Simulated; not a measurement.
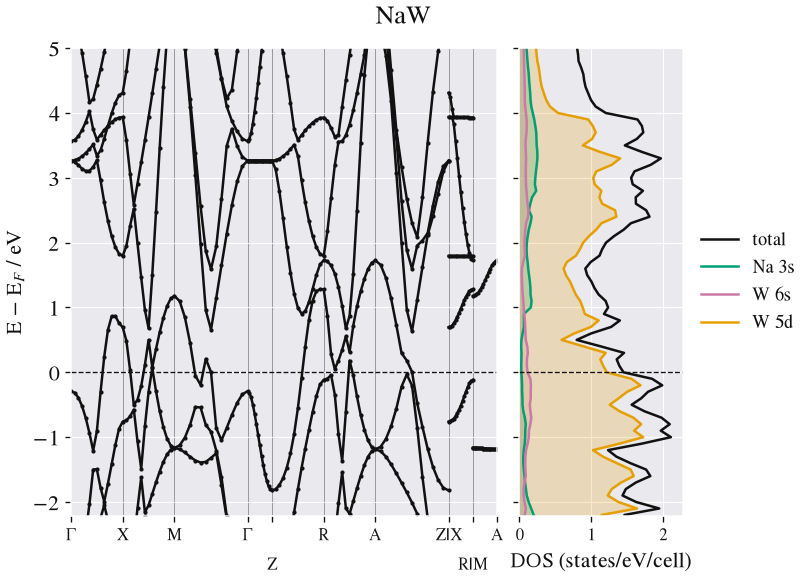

Band structure and density of states. Energies are counted from the Fermi level. The partial curves are projected on Löwdin-orthogonalised atomic shells.

> What lattice type does the k path imply?

A primitive tetragonal lattice: the path Γ–X–M–Γ–Z–R–A–Z|X–R|M–A runs through the special points of its Brillouin zone.

System: NaW, space group P4/mmm (No. 123), 2 atoms in the cell.

```cif
data_structure
_symmetry_space_group_name_H-M 'P 1'
_symmetry_Int_Tables_number 1
_cell_length_a 2.6225
_cell_length_b 2.6225
_cell_length_c 5.5656
_cell_angle_alpha 90.000
_cell_angle_beta 90.000
_cell_angle_gamma 90.000
_cell_volume 38.28
loop_
_atom_site_label
_atom_site_type_symbol
_atom_site_fract_x
_atom_site_fract_y
_atom_site_fract_z
_atom_site_occupancy
Na1 Na 0.50000 0.50000 0.50000 1
W1 W 0.00000 0.00000 0.00000 1
```

DFT PBE, scalar-relativistic, plane waves, PAW, no spin polarisation, 20×20×10 k mesh.

> Does this material conduct, going by its bands?

A metal: 2 bands cross the Fermi level along this path.

The structure is an invented one, so it need not be a known or stable phase. Spin-orbit coupling is left out, which matters for W.

Run time: the PBE single point behind this (2 atoms in its input) took 35 s on one thread of Arm Neoverse V2, with a peak memory of 0.53 GiB. The command was `dft run input.yaml --threads 1 --pin off --max-ram 2560MiB --backend cpu --events-out ev --progress --plain --runs-dir out`. The host was shared with other jobs. The program was a development build.
